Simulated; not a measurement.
# InP under biaxial strain, [001] free

How do the gap, the valleys and the masses of InP change in a film strained to its substrate, grown along [001]? The cell was relaxed beforehand at this level; its volume lies 2.3 % over that of the starting entry.

Method: DFT r2SCAN, spin-orbit coupling, plane waves, PAW; PAW set soft_1.

The database entry behind the starting cell differs from later determinations by our own check (0.1 to 0.3 % short, probably kX units), so it need not match the best structure at ambient conditions.

### Step 1. The structure

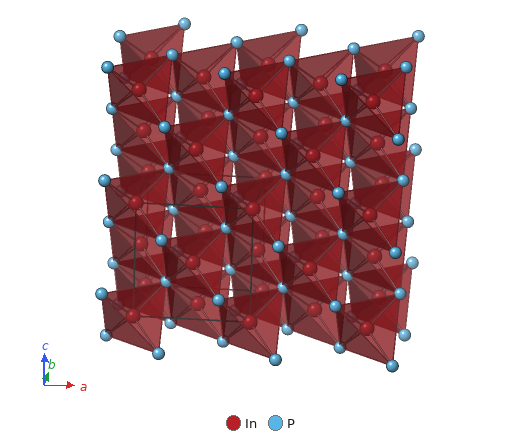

The starting structure, seen slightly off an axis (indium red, phosphorus blue). 2×1×2 cells are drawn. This picture shows the conventional cell, with its axes. Some periodic images of atoms are drawn too.

### Step 2. Tighter thresholds

The runs that follow take small differences, which need a base closer to rest than an ordinary relaxation gives.

input.yaml

```yaml
crystal:
  lattice:
    - [0.0, 2.9529188063, 2.9529188063]
    - [2.9529188063, 0.0, 2.9529188063]
    - [2.9529188063, 2.9529188063, 0.0]
  atoms:
    - { symbol: In, position: [0.0, 0.0, 0.0] }
    - { symbol: P, position: [0.75, 0.75, 0.75] }
kpoints:
  mp_grid: { grid: [6, 6, 6] }
hamiltonian:
  xc: r2scan
  pseudopotentials: { kind: paw_fr, paw: { folder: soft_1 } }
scf:
  occupations: { method: fixed }
output:
  forces: true
  stress: true
  eigenvalues: true
magnetization:
  noncollinear: true
  spin_orbit: true
relax:
  adjacent_minimum: "off"
  f_tol: 0.001
  max_steps: 60
  cell: { stress_tol: 0.01 }
```

On the command line:

```
> dft run input.yaml --threads 4 --pin off --max-ram 16384MiB --backend cpu --events-out ev --progress --plain --runs-dir out
```

Numbers of over 12 decimals in the logs are rounded to 6 here.

The log of the run:

```text
Engine: dft, aarch64-unknown-linux-gnu
Pseudopotentials: kind: paw_fr
Pseudopotential: In, paw, valence charge 13, recommended cutoff 500 eV (meta_gga), soft_1/In.paw
Pseudopotential: P, paw, valence charge 5, recommended cutoff 500 eV (meta_gga), soft_1/P.paw
Functional definition: r2SCAN
  parameter k0 = 0.174
  parameter k1 = 0.065
  parameter a1 = 4.9479
[...]
F+E_penalty+E_count = -6361.92528883 eV   max|allowed force component| = 8.731e-17 eV/Å   (the final SCF, on the basis selected at the relaxed cell)
  cell:  # Å, volume = 51.4865 Å³
    - [0, 2.952712, 2.952712]
    - [2.952712, 0, 2.952712]
    - [2.952712, 2.952712, 0]
  atoms:
    - { symbol: In, position: [0, 0, 0] }
    - { symbol: P, position: [0.750000, 0.750000, 0.750000] }
[key lines of the parts left out:]
SCF converged after 5 iterations
Magnetization: |M| = 0.0000 μB,  M = (+0.0000, +0.0000, +0.0000) μB
Free energy (F): -6361.925289 eV
Fermi energy:    6.599194 eV
P = ⅓ Tr σ = 0.0028 GPa (0.028 kbar)
```

Wall time 9.4 s (4 threads of Arm Neoverse V2, shared host); peak memory 0.66 GiB.

Little changed from the start: no atom moved by 0.005 Å and no cell edge by 0.1 %.

Numbers from this step:

| Quantity | Value |
| --- | --- |
| free energy | -6361.9253 eV |
| pressure | 0.002806 GPa |
| energy per atom | -3180.9626 eV |
| volume per atom | 25.74 Å³/atom |
| VBM k | 0, 0, 0 |
| CBM k | 0, 0, 0 |
| gap on the ground-state mesh | 1.001 eV |
| direct gap on the ground-state mesh | 1.001 eV |

### Step 3. Cell, strain +0 %

A self-consistent run at this geometry gives its density, potential and energy.

The unstrained member of the series.

input.yaml, the sections that differ from step 2:

```yaml
crystal:
  lattice:
    - [0.0, 2.9527121658, 2.9527121658]
    - [2.9527121658, 0.0, 2.9527121658]
    - [2.9527121658, 2.9527121658, 0.0]
  atoms:
    - { symbol: In, position: [0.0, 0.0, 0.0] }
    - { symbol: P, position: [0.75, 0.75, 0.75] }
scf:
  occupations: { method: gaussian, width: 0.02 }
# kpoints, hamiltonian, output, magnetization: as in step 2
# relax: removed
```

The log of the run:

```text
[...]
Crystal: 2 atoms, lattice volume = 51.486 Å³
Basis set: ecut = 500 eV, 1291 PW (Γ), exchange–correlation on 128×128×128 points (64 copies of the dense FFT grid, shifted against one another)
Bands: 26, of which v1, the nominal top of the filled ones, is band 18 counted from 1 (17 counted from 0)
[...]
k-point 0: bands = [... 14 lower, 6.5992, 6.5992, 6.5992, 6.5992, 7.5999, 7.5999, 10.6872, 10.6872, ... 4 higher]
  k-point 1: bands = [... 14 lower, 6.2255, 6.2255, 6.2982, 6.3109, 8.6639, 8.6639, 11.1936, 11.1936, ... 4 higher]
  k-point 2: bands = [... 14 lower, 5.7391, 5.7391, 5.8332, 5.8443, 8.5249, 8.5249, 11.6633, 11.6633, ... 4 higher]
  k-point 15: bands = [... 14 lower, 3.6741, 3.7485, 3.8039, 3.8483, 10.1021, 10.1601, 10.4784, 10.4895, ... 4 higher]
[key lines of the parts left out:]
SCF converged after 7 iterations
Magnetization: |M| = 0.0000 μB,  M = (+0.0000, +0.0000, +0.0000) μB
Free energy (F): -6361.925289 eV
Fermi energy:    7.099686 eV
P = ⅓ Tr σ = 0.0028 GPa (0.028 kbar)
```

Wall time 3.3 s (4 threads); peak memory 0.65 GiB.

The pressure is 0.00 GPa.

The run ends at a pressure of 0.00 GPa.

### Step 4. Band edges, strain +0 %

The curvature is taken from levels at small steps around each extremum, in 13 directions and at two step lengths.

input.yaml, the sections that differ from step 3:

```yaml
scf:
  occupations: { method: gaussian, width: 0.01 }
  n_extra_bands: 16
output:
  eigenvalues: true
  eigenstates:
    kpoints:
      - [0.0, 0.0, 0.0]
      - [0.0, 0.00375951, 0.00375951]
      - [0.00375951, 0.0, 0.00375951]
      - [0.00375951, 0.00375951, 0.0]
      - [0.002658375, 0.002658375, 0.00531675]
      - [-0.002658375, 0.002658375, 0.0]
      - [0.002658375, 0.00531675, 0.002658375]
      - [-0.002658375, 0.0, 0.002658375]
      [... 151 more points cut here ...]
checkpoint:
  read: start.run
  write: ck
  compress: false
  write_wavefunctions: false
  write_every: 100000
# crystal, kpoints, hamiltonian, magnetization: as in step 3
```

The log of the run:

```text
[...]
Crystal: 2 atoms, lattice volume = 51.486 Å³
Basis set: ecut = 500 eV, 1291 PW (Γ), exchange–correlation on 128×128×128 points (64 copies of the dense FFT grid, shifted against one another)
Bands: 34, of which v1, the nominal top of the filled ones, is band 18 counted from 1 (17 counted from 0)
Symmetry: 24 space group operations + 24 with time reversal
[...]
k-point 0: bands = [... 14 lower, 6.5992, 6.5992, 6.5992, 6.5992, 7.6000, 7.6000, 10.6872, 10.6872, ... 12 higher]
  k-point 1: bands = [... 14 lower, 6.2255, 6.2255, 6.2982, 6.3109, 8.6639, 8.6639, 11.1936, 11.1936, ... 12 higher]
  k-point 2: bands = [... 14 lower, 5.7391, 5.7391, 5.8332, 5.8443, 8.5249, 8.5249, 11.6633, 11.6633, ... 12 higher]
  k-point 15: bands = [... 14 lower, 3.6741, 3.7485, 3.8040, 3.8483, 10.1021, 10.1601, 10.4784, 10.4896, ... 12 higher]
[key lines of the parts left out:]
SCF converged after 2 iterations
Magnetization: |M| = 0.0000 μB,  M = (+0.0000, +0.0000, +0.0000) μB
Free energy (F): -6361.925289 eV
Fermi energy:    7.099601 eV
```

Elapsed: 21 s, on 4 threads; peak memory 0.77 GiB; 81 s of CPU time.

Principal masses from central differences at 0.008 and 0.03 1/Å; none where several bands meet, where no mass tensor could be fitted or where the gap at the point is too small for a parabola. Band extrema:

| band | point | k1 | k2 | k3 | valleys in the zone | degeneracy | E - E_VBM (eV) | direct gap there (eV) | m1 (m_e) | m2 (m_e) | m3 (m_e) | DOS mass of one valley (m_e) | conductivity mass (m_e) | non-parabolicity (1/eV) |
| --- | --- | --- | --- | --- | --- | --- | --- | --- | --- | --- | --- | --- | --- | --- |
| conduction | Γ | 0 | 0 | 0 | 1 | 2 | 1.001 | 1.001 | 0.0734 | 0.0734 | 0.0734 | 0.0734 | 0.0734 | 1.1 |
| conduction | L | 0 | 0 | -0.5 | 4 | 2 | 1.766 | 2.721 | 0.145 | 0.145 | 2.07 | 0.352 | 0.21 | - |
| valence | Γ | 0 | 0 | 0 | 1 | 4 | 0 | 1.001 | - | - | - | - | - | - |

The gap is 1.001 eV.

### Step 5. Cell, strain -0.5 %

The strain in the plane is imposed. The free axis is adjusted in a few runs until its stress vanishes, with the ions relaxed where symmetry leaves them free; the last run is shown.

The cell differs from the one that the last finished run ended in (c 4.176 → 4.155 Å, γ 60.0 → 59.7°; other edges change by under 0.2 %).

input.yaml, the sections that differ from step 4:

```yaml
crystal:
  lattice:
    - [0.0, 2.937948605, 2.9688076699]
    - [2.937948605, 0.0, 2.9688076699]
    - [2.937948605, 2.937948605, 0.0]
  atoms:
    - { symbol: In, position: [0.0, 0.0, 0.0] }
    - { symbol: P, position: [0.75, 0.75, 0.75] }
scf:
  occupations: { method: gaussian, width: 0.02 }
output:
  forces: true
  stress: true
  eigenvalues: true
# kpoints, hamiltonian, magnetization: as in step 4
# checkpoint: removed
```

The log of the run:

```text
[...]
Crystal: 2 atoms, lattice volume = 51.251 Å³
Basis set: ecut = 500 eV, 1299 PW (Γ), exchange–correlation on 128×128×128 points (64 copies of the dense FFT grid, shifted against one another)
Bands: 26, of which v1, the nominal top of the filled ones, is band 18 counted from 1 (17 counted from 0)
Symmetry: 8 space group operations + 8 with time reversal
[...]
k-point 0: bands = [... 14 lower, 6.6472, 6.6472, 6.6732, 6.6732, 7.6835, 7.6835, 10.7449, 10.7449, ... 4 higher]
  k-point 1: bands = [... 14 lower, 6.2741, 6.2750, 6.3598, 6.3718, 8.7392, 8.7396, 11.2314, 11.2779, ... 4 higher]
  k-point 2: bands = [... 14 lower, 5.7815, 5.7822, 5.8948, 5.9052, 8.5934, 8.5948, 11.7176, 11.7224, ... 4 higher]
  k-point 29: bands = [... 14 lower, 4.2664, 4.2664, 4.3600, 4.3600, 8.6974, 8.6974, 9.2294, 9.2294, ... 4 higher]
[key lines of the parts left out:]
SCF converged after 7 iterations
Magnetization: |M| = 0.0000 μB,  M = (+0.0000, +0.0000, +0.0000) μB
Free energy (F): -6361.924523 eV
Fermi energy:    7.178392 eV
P = ⅓ Tr σ = 0.3184 GPa (3.184 kbar)
```

Wall time 4.5 s (4 threads); peak memory 0.72 GiB.

With a free strain of +0.55 %, built into this cell, the stress on the free axis is gone.

### Step 6. Band edges, strain -0.5 %

input.yaml, the sections that differ from step 5:

```yaml
scf:
  occupations: { method: gaussian, width: 0.01 }
  n_extra_bands: 16
output:
  eigenvalues: true
  eigenstates:
    kpoints:
      - [0.0, 0.0, 0.0]
      - [0.0, 0.003740712, 0.003740712]
      - [0.003740712, 0.0, 0.003740712]
      - [0.003780003, 0.003780003, 0.0]
      - [0.002645083, 0.002645083, 0.005290166]
      - [-0.002645083, 0.002645083, 0.0]
      - [0.002672866, 0.005317949, 0.002645083]
      - [-0.002672866, -2.7783e-05, 0.002645083]
      [... 98 more points cut here ...]
checkpoint:
  read: start.run
  write: ck
  compress: false
  write_wavefunctions: false
  write_every: 100000
# crystal, kpoints, hamiltonian, magnetization: as in step 5
```

The log of the run:

```text
[...]
Crystal: 2 atoms, lattice volume = 51.251 Å³
Basis set: ecut = 500 eV, 1299 PW (Γ), exchange–correlation on 128×128×128 points (64 copies of the dense FFT grid, shifted against one another)
Bands: 34, of which v1, the nominal top of the filled ones, is band 18 counted from 1 (17 counted from 0)
Symmetry: 8 space group operations + 8 with time reversal
[...]
k-point 0: bands = [... 14 lower, 6.6472, 6.6472, 6.6733, 6.6733, 7.6836, 7.6836, 10.7449, 10.7449, ... 12 higher]
  k-point 1: bands = [... 14 lower, 6.2741, 6.2750, 6.3598, 6.3718, 8.7392, 8.7396, 11.2314, 11.2779, ... 12 higher]
  k-point 2: bands = [... 14 lower, 5.7815, 5.7823, 5.8948, 5.9052, 8.5934, 8.5948, 11.7176, 11.7224, ... 12 higher]
  k-point 29: bands = [... 14 lower, 4.2664, 4.2664, 4.3601, 4.3601, 8.6974, 8.6974, 9.2294, 9.2294, ... 12 higher]
[key lines of the parts left out:]
SCF converged after 2 iterations
Magnetization: |M| = 0.0000 μB,  M = (+0.0000, +0.0000, +0.0000) μB
Free energy (F): -6361.924523 eV
Fermi energy:    7.178407 eV
```

The job ended after 17 s (4 threads; peak memory 0.72 GiB).

Principal masses from central differences at 0.008 and 0.03 1/Å; none where several bands meet, where no mass tensor could be fitted or where the gap at the point is too small for a parabola; none for the valence maximum, since another band lies close below it and the curvature changes within a few kT or between the two step lengths. Band extrema:

| band | point | k1 | k2 | k3 | valleys in the zone | degeneracy | E - E_VBM (eV) | direct gap there (eV) | m1 (m_e) | m2 (m_e) | m3 (m_e) | DOS mass of one valley (m_e) | conductivity mass (m_e) | non-parabolicity (1/eV) |
| --- | --- | --- | --- | --- | --- | --- | --- | --- | --- | --- | --- | --- | --- | --- |
| conduction | Γ | 0 | 0 | 0 | 1 | 2 | 1.01 | 1.01 | 0.0744 | 0.0744 | 0.0762 | 0.075 | 0.075 | 1 |
| valence | Γ | 0 | 0 | 0 | 1 | 2 | 0 | 1.01 | - | - | - | - | - | - |

The gap is 1.010 eV, +10 meV against the first member of the series.

### Step 7. Cell, strain +0.5 %

The cell differs from the one that the last finished run ended in (c 4.155 → 4.197 Å, α 60.2 → 59.8°, β 60.2 → 59.8°, γ 59.7 → 60.3°; other edges change by under 0.2 %).

input.yaml, the sections that differ from step 6:

```yaml
crystal:
  lattice:
    - [0.0, 2.9674757267, 2.9366166617]
    - [2.9674757267, 0.0, 2.9366166617]
    - [2.9674757267, 2.9674757267, 0.0]
  atoms:
    - { symbol: In, position: [0.0, 0.0, 0.0] }
    - { symbol: P, position: [0.75, 0.75, 0.75] }
scf:
  occupations: { method: gaussian, width: 0.02 }
output:
  forces: true
  stress: true
  eigenvalues: true
# kpoints, hamiltonian, magnetization: as in step 6
# checkpoint: removed
```

The log of the run:

```text
[...]
Crystal: 2 atoms, lattice volume = 51.719 Å³
Basis set: ecut = 500 eV, 1339 PW (Γ), exchange–correlation on 128×128×128 points (64 copies of the dense FFT grid, shifted against one another)
Bands: 26, of which v1, the nominal top of the filled ones, is band 18 counted from 1 (17 counted from 0)
Symmetry: 8 space group operations + 8 with time reversal
[...]
k-point 0: bands = [... 14 lower, 6.5270, 6.5270, 6.5641, 6.5641, 7.5170, 7.5170, 10.6317, 10.6317, ... 4 higher]
  k-point 1: bands = [... 14 lower, 6.1657, 6.1665, 6.2505, 6.2624, 8.5892, 8.5896, 11.1090, 11.1555, ... 4 higher]
  k-point 2: bands = [... 14 lower, 5.6795, 5.6805, 5.7916, 5.8018, 8.4541, 8.4554, 11.5995, 11.6034, ... 4 higher]
  k-point 29: bands = [... 14 lower, 4.1041, 4.1041, 4.1978, 4.1978, 8.5194, 8.5194, 8.9836, 8.9836, ... 4 higher]
[key lines of the parts left out:]
SCF converged after 7 iterations
Magnetization: |M| = 0.0000 μB,  M = (+0.0000, +0.0000, +0.0000) μB
Free energy (F): -6361.924547 eV
Fermi energy:    7.040538 eV
P = ⅓ Tr σ = -0.3062 GPa (-3.062 kbar)
```

Wall time 4.4 s (4 threads); peak memory 0.71 GiB.

With a free strain of -0.55 %, built into this cell, the stress on the free axis is gone.

### Step 8. Band edges, strain +0.5 %

input.yaml, the sections that differ from step 7:

```yaml
scf:
  occupations: { method: gaussian, width: 0.01 }
  n_extra_bands: 16
output:
  eigenvalues: true
  eigenstates:
    kpoints:
      - [0.0, 0.0, 0.0]
      - [0.0, 0.003778307, 0.003778307]
      - [0.003778307, 0.0, 0.003778307]
      - [0.003739016, 0.003739016, 0.0]
      - [0.002671667, 0.002671667, 0.005343334]
      - [-0.002671667, 0.002671667, 0.0]
      - [0.002643884, 0.005315551, 0.002671667]
      - [-0.002643884, 2.7783e-05, 0.002671667]
      [... 98 more points cut here ...]
checkpoint:
  read: start.run
  write: ck
  compress: false
  write_wavefunctions: false
  write_every: 100000
# crystal, kpoints, hamiltonian, magnetization: as in step 7
```

The log of the run:

```text
[...]
Crystal: 2 atoms, lattice volume = 51.719 Å³
Basis set: ecut = 500 eV, 1339 PW (Γ), exchange–correlation on 128×128×128 points (64 copies of the dense FFT grid, shifted against one another)
Bands: 34, of which v1, the nominal top of the filled ones, is band 18 counted from 1 (17 counted from 0)
Symmetry: 8 space group operations + 8 with time reversal
[...]
k-point 0: bands = [... 14 lower, 6.5270, 6.5270, 6.5641, 6.5641, 7.5170, 7.5170, 10.6317, 10.6317, ... 12 higher]
  k-point 1: bands = [... 14 lower, 6.1657, 6.1665, 6.2506, 6.2624, 8.5892, 8.5896, 11.1090, 11.1555, ... 12 higher]
  k-point 2: bands = [... 14 lower, 5.6795, 5.6805, 5.7916, 5.8018, 8.4541, 8.4554, 11.5995, 11.6034, ... 12 higher]
  k-point 29: bands = [... 14 lower, 4.1041, 4.1041, 4.1978, 4.1978, 8.5194, 8.5194, 8.9836, 8.9836, ... 12 higher]
[key lines of the parts left out:]
SCF converged after 2 iterations
Magnetization: |M| = 0.0000 μB,  M = (+0.0000, +0.0000, +0.0000) μB
Free energy (F): -6361.924547 eV
Fermi energy:    7.040549 eV
```

Elapsed: 17 s, on 4 threads; peak memory 0.73 GiB; 65 s of CPU time.

Principal masses from central differences at 0.008 and 0.03 1/Å; none where several bands meet, where no mass tensor could be fitted or where the gap at the point is too small for a parabola; none for the valence maximum, since another band lies close below it and the curvature changes within a few kT or between the two step lengths. Band extrema:

| band | point | k1 | k2 | k3 | valleys in the zone | degeneracy | E - E_VBM (eV) | direct gap there (eV) | m1 (m_e) | m2 (m_e) | m3 (m_e) | DOS mass of one valley (m_e) | conductivity mass (m_e) | non-parabolicity (1/eV) |
| --- | --- | --- | --- | --- | --- | --- | --- | --- | --- | --- | --- | --- | --- | --- |
| conduction | Γ | 0 | 0 | 0 | 1 | 2 | 0.9529 | 0.9529 | 0.0704 | 0.0723 | 0.0723 | 0.0717 | 0.0717 | 1.1 |
| valence | Γ | 0 | 0 | 0 | 1 | 2 | 0 | 0.9529 | - | - | - | - | - | - |

The gap is 0.953 eV, -48 meV against the first member of the series.

### Step 9. Cell, strain -1 %

The cell differs from the one that the last finished run ended in (c 4.197 → 4.134 Å, α 59.8 → 60.3°, β 59.8 → 60.3°, γ 60.3 → 59.3°; other edges change by under 0.2 %).

input.yaml, the sections that differ from step 8:

```yaml
crystal:
  lattice:
    - [0.0, 2.9231850442, 2.984903174]
    - [2.9231850442, 0.0, 2.984903174]
    - [2.9231850442, 2.9231850442, 0.0]
  atoms:
    - { symbol: In, position: [0.0, 0.0, 0.0] }
    - { symbol: P, position: [0.75, 0.75, 0.75] }
scf:
  occupations: { method: gaussian, width: 0.02 }
output:
  forces: true
  stress: true
  eigenvalues: true
# kpoints, hamiltonian, magnetization: as in step 8
# checkpoint: removed
```

The log of the run:

```text
[...]
Crystal: 2 atoms, lattice volume = 51.012 Å³
Basis set: ecut = 500 eV, 1283 PW (Γ), exchange–correlation on 128×128×128 points (64 copies of the dense FFT grid, shifted against one another)
Bands: 26, of which v1, the nominal top of the filled ones, is band 18 counted from 1 (17 counted from 0)
Symmetry: 8 space group operations + 8 with time reversal
[...]
k-point 0: bands = [... 14 lower, 6.7102, 6.7102, 6.7492, 6.7492, 7.7678, 7.7678, 10.8047, 10.8047, ... 4 higher]
  k-point 1: bands = [... 14 lower, 6.3149, 6.3173, 6.4320, 6.4427, 8.8154, 8.8162, 11.2691, 11.3614, ... 4 higher]
  k-point 2: bands = [... 14 lower, 5.8123, 5.8142, 5.9708, 5.9800, 8.6607, 8.6635, 11.7675, 11.7773, ... 4 higher]
  k-point 29: bands = [... 14 lower, 4.3507, 4.3507, 4.4443, 4.4443, 8.7906, 8.7906, 9.3549, 9.3549, ... 4 higher]
[key lines of the parts left out:]
SCF converged after 7 iterations
Magnetization: |M| = 0.0000 μB,  M = (+0.0000, +0.0000, +0.0000) μB
Free energy (F): -6361.922203 eV
Fermi energy:    7.258486 eV
P = ⅓ Tr σ = 0.6407 GPa (6.407 kbar)
```

The job ended after 4.4 s (4 threads; peak memory 0.71 GiB; 16 s of CPU time).

With a free strain of +1.09 %, built into this cell, the stress on the free axis is gone.

[end of part 1 of 3]

[Launcher and loader lines and one remark on files are left out of these logs.]

[Logs are printed without paths, hosts, clocks, repeated set-up lines and the standing remarks that a program may print on its own settings, such as how far it seeks lower states.]

[Hosts, paths, dates, database ids (printed as entryN), source tags and the programs' standing remarks are cut or masked in the printed files.]
